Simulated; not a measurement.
# Charge state 0 of Ni_Al in Al2O3 (R-3c), part 2 of 2

How does the lattice of Al2O3 (R-3c) respond to Ni_Al at charge 0, and which states lie at the filling edge? The model is a cell of 80 host atoms with 1 Al taken out and 1 Ni put in.

Plane-wave PAW DFT, PBEsol; relaxation and single points of a defect supercell.

So far: The structure; Relaxing the atoms, PBEsol.

## 2. Relaxing the atoms, PBEsol (continued)

Level of this step: plane-wave PAW DFT, PBEsol; relaxation of all atoms of a defect supercell; PAW set soft_1.

Step by step:

| step | energy less that of the first step (eV) | largest force component (eV/Å) |
| --- | --- | --- |
| 1 | 0.0000 | 2.0796 |
| 2 | -1.1761 | 1.0429 |
| 3 | -1.8665 | 0.0803 |
| 4 | -1.8720 | 0.0460 |
| 5 | -1.8723 | 0.0055 |

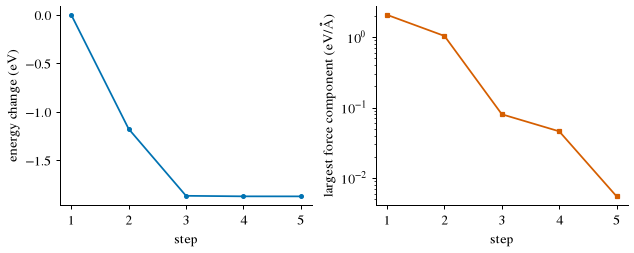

Energy and largest force along the relaxation.

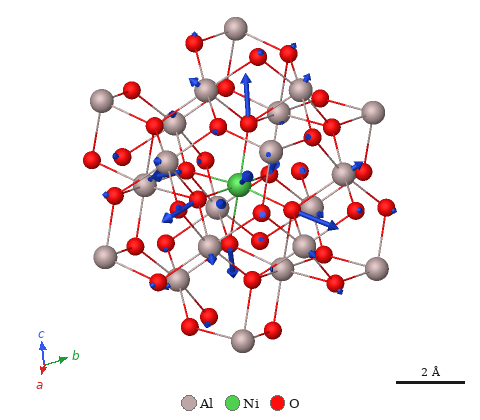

Displacements in the relaxation from the typed sites near the centre, exaggerated, the mean shift taken out; the longest in the cell stands for 0.07 Å.

The atoms that moved most (Å, from the sites as typed, ahead of the random displacement, the mean shift of all atoms taken out):

```csv
atom,dx,dy,dz,length
O49,0.066,0.005,0.015,0.068
O20,-0.027,-0.060,0.015,0.068
O26,-0.038,0.054,0.015,0.067
O25,-0.033,-0.017,-0.047,0.060
O47,0.002,0.037,-0.047,0.060
O18,0.031,-0.020,-0.046,0.059
Ni2,-0.001,0.000,0.052,0.052
Al11,0.011,-0.017,0.007,0.021
```

The largest force component ends at 0.0055 eV/Å, within the tolerance of 0.02 eV/Å. The energy fell by 1.87 eV, counted from the randomly displaced start.

Neighbours of Ni2 at the end:

```csv
atom,distance (Å)
O20,1.903
O26,1.904
O49,1.905
O18,2.064
O25,2.064
O47,2.065
Al1,2.686
Al33,2.805
Al53,2.806
Al63,2.806
```

## 3. Levels and charges at this geometry

The relaxed structure is kept and the sampling changed to a 2×2×2 shifted mesh. This run also reports how far each state near the gap is spread, and the spin density at the nuclei.

The sampling is now a 2×2×2 shifted mesh.

File q0_M3.point/input.yaml:

```yaml
crystal:
  checkpoint: "../q0_M3.relax.run"
  host: checkpoint
basis:
  ecutwfc: 420
  xc_grid: 2
hamiltonian:
  xc: pbesol
  pseudopotentials: { kind: paw, paw: { folder: soft_1 }, xc_functional: pbe }
kpoints:
  mp_grid: { grid: [2, 2, 2], shift: [0.5, 0.5, 0.5] }
magnetization:
  spin_polarized: true
  initial_magnetization: 3
  spin_locking: { lock_magnetization: hard }
scf:
  occupations: { method: fermi_dirac, width: 0.01 }
  max_iter: 80
output:
  forces: true
  eigenvalues: true
  charged_corrections:
    epsilon: [3.29, 3.29, 3.26]
    static_epsilon: [9.66, 9.66, 11.75]
    defect_position: [0.426023, 0.426023, 0.426023]
  eigenstates: { localisation: true }
  populations: true
  efg: {}
checkpoint:
  read: "../q0_M3.relax.run"
  write: "../q0_M3.point.run"
  compress: false
  write_wavefunctions: false
  write_every: 100000
```

Run with:

```sh
$ dft run input.yaml --threads 4 --pin off --max-ram 15073MiB --backend cpu --events-out ev --progress --plain --runs-dir out
```

Numbers of over 12 decimals in the logs are rounded to 6 here.

Output:

```text
[...]
crystal.checkpoint: the structure is that of <dir>, a `relax` run, at its step 5: its result, under pbesol at a charge of 0 e; 80 atoms read, 1 with a starting moment; crystal.structure_sha256 for this input is
[...]
Crystal: 80 atoms, lattice volume = 684.717 Å³
Basis set: ecut = 420 eV, 13355 PW (Γ), exchange–correlation on 144×144×144 points (8 copies of the dense FFT grid, shifted against one another)
Bands: 281, of which v1, the nominal top of the filled ones, is band 200 counted from 1 (199 counted from 0)
Symmetry: 1 space group operations
[...]
k-points: 4 of 8 (time reversal used)
[...]
Stability of the state it starts from, as read at its close in the collinear treatment: not read negative (Ritz values of 1 − χ₀K, real part plus size of imaginary part, from 0.72 to 1.2, by its mixing steps under no symmetry); [...]
Starting moments: Σ|m| = 3 μB on 1 of 80 sites; this step starts from the density that it was given
[...]
iter 1 solved again at ethr=6.49e-7 eV; its pass at ethr=3.10e-3 eV (dr2=2.59e-3 eV) is discarded
[...]
SCF iter   9: F=-49104.548849 eV  HF=-49104.548849 eV  |F-HF|=5.21e-9  |Δ(HF+E_count)|=   8.28e-9  Δρ=8.63e-7 (↑3.09e-7 ↓8.63e-7)  dr2=6.79e-9  dr2_m=6.56e-10  M=3.000 μB ∫|m|=3.101 μB  ethr=2.51e-11  ⟨swp⟩=3.0  Hψ=5472  notcnv=0
SCF 1 converged in 9 iterations: F = -49104.548849 eV  dr2 = 6.79e-9
[...]
SCF converged after 9 iterations
[...]
Magnetization: 3.0000 μB (201.0000 up, 198.0000 down)
Absolute magnetization: 3.0993 μB (∫|ρ↑−ρ↓|, with the PAW one-centre terms)
[...]
Per-site moments (μB) at R_I (Å): [(-0.00043943, 0.772862), (1.850932, 0.785186), (2.0707901212609794e-5, 0.767373), [... 77 left out ...]
Free energy (F): -49104.548849 eV
[...]
Internal energy: -49104.548846 eV  (E = F + TS)
E sigma→0 (E₀):  -49104.548847 eV
Entropy (-TS):   -0.000003 eV (-0.000 meV/atom)
Fermi energy:    8.403860 (↑ 11.269002, ↓ 8.147650) eV
[...]
--- Forces (eV/Å), atoms counted from 1 ---
  atom   1  Al    -0.00050540    -0.00043743     0.00923953
  atom   2  Ni     0.00181443    -0.00003490    -0.04360275
  [... 15 atoms left out ...]
  atom  18  O      0.00306414    -0.00367283     0.00648991
  [... 1 atom left out ...]
  atom  20  O     -0.01053316    -0.00063480     0.01823133
  [... 4 atoms left out ...]
  atom  25  O     -0.00024879    -0.00075783     0.00535927
  atom  26  O      0.00361234     0.00825914     0.01509070
  [... 6 atoms left out ...]
  atom  33  Al     0.01137165     0.00375239     0.02147259
  [... 13 atoms left out ...]
  atom  47  O     -0.00234866     0.00188927     0.00799505
  [... 1 atom left out ...]
  atom  49  O      0.00323978    -0.00261783     0.01407694
  [... 3 atoms left out ...]
  atom  53  Al    -0.00824789     0.00255915     0.01678569
  [... 27 atoms left out ...]
  max |Σ_I F_I| component: 4.16e-6 eV/Å
--- PAW observables at the nuclei: V_zz in 10²¹ V/m², potentials from the cell's mean, atoms counted from 1 ---
  atom   1  Al V_zz =    +0.531437   η = 0.0065   by run symmetry: allowed
            electrostatic potential = -1231.583304 V   contact ρ = 10081.625976 e/Å³   contact ρ_s (e/Å³): all electrons -0.011591, valence -0.012067
  atom   2  Ni V_zz =   +16.527992   η = 0.0190   by run symmetry: allowed
[...]
atom  18  O  V_zz =    -4.045269   η = 0.5227   by run symmetry: allowed
[...]
atom  20  O  V_zz =    +4.260411   η = 0.7035   by run symmetry: allowed
[...]
atom  25  O  V_zz =    -4.041934   η = 0.5235   by run symmetry: allowed
[...]
atom  26  O  V_zz =    +4.269724   η = 0.7156   by run symmetry: allowed
[...]
atom  33  Al V_zz =    +0.476491   η = 0.3660   by run symmetry: allowed
[...]
atom  47  O  V_zz =    -4.040300   η = 0.5214   by run symmetry: allowed
[...]
atom  49  O  V_zz =    +4.262827   η = 0.7209   by run symmetry: allowed
[...]
atom  53  Al V_zz =    +0.469743   η = 0.3624   by run symmetry: allowed
[...]
--- Band table (eV; the first three rows and the last of 8) ---
[...]
[... further k-points left out ...]
--- Löwdin populations: 80 sites ---
  site symbol       q [e]    m [muB]
     0     Al      1.7797    -0.0014
     1     Ni     16.5874     1.7752
  [... 15 atoms left out ...]
    17      O      6.7746     0.1459
  [... 1 atom left out ...]
    19      O      6.7522     0.2219
  [... 4 atoms left out ...]
    24      O      6.7748     0.1456
    25      O      6.7524     0.2215
  [... 6 atoms left out ...]
    32     Al      1.7682    -0.0030
  [... 13 atoms left out ...]
    46      O      6.7749     0.1454
  [... 1 atom left out ...]
    48      O      6.7533     0.2196
  [... 3 atoms left out ...]
    52     Al      1.7682    -0.0030
  [... 27 atoms left out ...]
  spilling = 0.007711 (of n_electrons = 399.000000)
```

Elapsed: 2.8 min, on 4 threads of Arm Neoverse V1, shared host; peak memory 4.1 GiB.

Under PBEsol at a 2×2×2 shifted mesh the largest force component on this structure is 0.04 eV/Å.

States next to the filling edge at the first k-point, on the run's own zero (eigenstates.tsv). The participation number counts the atoms that a state is spread over, of 80; bands count from 0.

```
spin  band  energy (eV)  occupation  participation  largest share on  share
down   192        7.391        1.00           30.7               O25   0.07
down   193        7.421        1.00           43.4               O25   0.04
down   194        7.576        1.00           48.5               O80   0.03
down   195        7.586        1.00           49.5               O47   0.03
down   196        8.012        1.00            2.5               Ni2   0.62
down   197        8.035        1.00            2.6               Ni2   0.61
down   198        8.252        0.00            2.2               Ni2   0.66
down   199       10.162        0.00            2.6               Ni2   0.61
down   200       10.177        0.00            2.6               Ni2   0.60
down   201       13.999        0.00           79.5               O38   0.01
down   202       15.481        0.00           78.9               O29   0.01
  up   195        7.409        1.00           37.0               Ni2   0.07
  up   196        7.423        1.00           26.1               Ni2   0.13
  up   197        7.554        1.00           49.8               O66   0.03
  up   198        7.559        1.00           52.6               O55   0.02
  up   199        8.520        1.00            5.7               Ni2   0.37
  up   200        8.556        1.00            6.0               Ni2   0.36
  up   201       13.977        0.00           79.6               O38   0.01
  up   202       15.458        0.00           79.0               O38   0.01
  up   203       16.521        0.00           72.7              Al72   0.02
  up   204       16.626        0.00           71.7               O29   0.02
  up   205       16.750        0.00           74.4              Al12   0.02
```

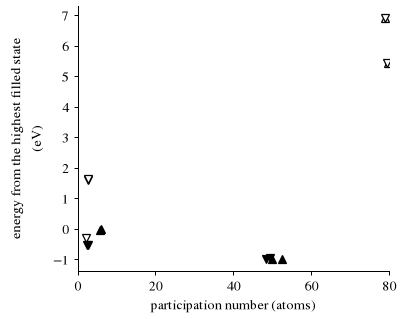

States next to the filling edge at the first k-point: energy against spread. Filled marks are occupied, open marks empty; triangles up and down are the spins.

Under PBEsol at the first k-point of a 2×2×2 shifted mesh, the highest filled state is spin up, spread over 6 of 80 atoms, and the lowest empty one, 0.30 eV below it, is spin down, spread over 2 of 80 atoms.

Löwdin populations of the atoms near the centre, and their excess over far atoms of the same element, which can also hold differences between inequivalent host sites (the log counts sites from 0):

```
atom  distance from the centre (Å)  electrons  excess
 Ni2                          0.06     16.587       -
 O49                          1.93      6.753  -0.020
 O20                          1.93      6.752  -0.021
 O26                          1.94      6.752  -0.021
 O18                          2.02      6.775   0.001
 O47                          2.03      6.775   0.002
 O25                          2.03      6.775   0.001
 Al1                          2.63      1.780   0.034
```

The largest moments in the atoms' spheres: Ni2 1.85, O20 0.16, O26 0.16, O49 0.16, O18 0.11, O25 0.11 μB.

Isotropic hyperfine couplings from the contact spin densities (Fermi contact term with core polarisation, no dipolar part), the largest:

```
atom  isotope  distance from the centre (Å)  contact spin density (e/Å³)  A (MHz)
 Ni2     61Ni                          0.06                        -2.84     56.2
 O20      17O                          1.93                        0.595    -17.8
 O26      17O                          1.94                        0.595    -17.8
 O49      17O                          1.93                        0.594    -17.8
 O18      17O                          2.02                        0.469    -14.1
 O25      17O                          2.03                        0.469    -14.0
 O47      17O                          2.03                        0.469    -14.0
Al21     27Al                          3.25                      -0.0210     -1.2
Al11     27Al                          3.25                      -0.0210     -1.2
Al41     27Al                          3.25                      -0.0208     -1.2
```

From the caveats of place-levels on the PBEsol run of this state at a 2×2×2 shifted mesh, each cut to its opening words:

- charge 0 (3 μB): its moments are held at its close (magnetization.spin_locking), by a field of 0.152 eV a Bohr magneton, and its energy and levels are of the state that this [...]

## 4. Results

- charge: 0
- total moment: 3.00 μB, locked in the input
- energy over the lowest state of this charge, uncorrected: 0.72 eV
- energy gained in the first finished relaxation of this state as set up: 1.87 eV, from the randomly displaced start
- largest displacement from the ideal sites: 0.07 Å
- neighbours of Ni2: O 1.90, O 1.90, O 1.90, O 2.06, O 2.06, O 2.06 Å
- move of Ni2 off its site: 0.05 Å
- highest filled state at the first k-point: spin up, spread over 6 of 80 atoms
- lowest empty state at the first k-point: 0.30 eV below it, spin down, spread over 2 of 80 atoms
- largest moment in an atom's sphere: 1.85 μB on Ni2
- largest contact hyperfine coupling: 56 MHz (61Ni, Ni2)

At charge 0 the cell relaxes by 1.87 eV from its start (a figure that depends in part on that start) in its first finished relaxation; after the last one (PBEsol) atoms stand up to 0.07 Å from the ideal sites; at the first k-point the highest filled state is spread over 6 of 80 atoms and the lowest empty one lies 0.30 eV below it. place-levels (PBEsol) holds charge 0 at 1 μB (lowest) and 3 μB (0.72 eV over the lowest), and puts (+1/0) at 1.36 eV and (0/−1) at 2.15 eV above the valence top, with a gap of 6.04 eV. Another run of this charge, with another spin or start, lies 0.72 eV lower under PBEsol at a 2×2×2 shifted mesh, so this is not the ground state. The energy fell by 1.872 eV from the randomly displaced start; against the sites as typed, O49 ends farthest off, by 0.07 Å, once the mean shift is taken out. Limits: PBEsol makes the gap too small and tends to spread out bound carriers.

[Logs are printed without paths, hosts, clocks, repeated set-up lines and the standing remarks that a program may print on its own settings, such as how far it seeks lower states.]

[Hosts, paths, dates, database ids (printed as entryN), source tags and the programs' standing remarks are cut or masked in the printed files.]

[A defect's name tells the site on which it was built; relaxed atoms can leave that site.]

[For some hosts the program warned that the k-mesh of the response run may be too coarse for force constants and the static dielectric constant; such warnings are not shown here.]
